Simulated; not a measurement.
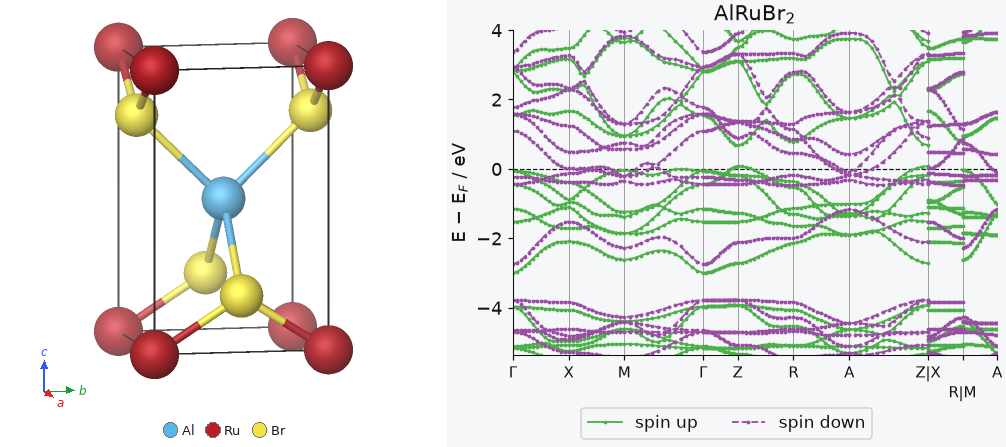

Band structure, beside the structure. Energies are counted from the Fermi level.

Structure: AlRuBr$_{2}$, space group P-4m2 (No. 115), 4 atoms in the cell; a = 4.34 Å, b = 4.34 Å, c = 7.01 Å, α = 90.00°, β = 90.00°, γ = 90.00°.

Level of theory: DFT PBE, scalar-relativistic, plane waves, PAW, spin-polarised, 10×10×8 k mesh, 420 eV cutoff, Gaussian smearing of 0.1 eV.

**Does this material conduct, going by its bands?**

A metal: bands cross the Fermi level along this path.

The structure is an invented one, so it need not be a known or stable phase.

Cost: the run behind this (4 atoms in its input, 2 SCF iterations) took 3.7 min on one thread of Arm Neoverse V1, with a peak memory of 0.76 GiB. The host was shared, so the time is rough. The program was a development build.
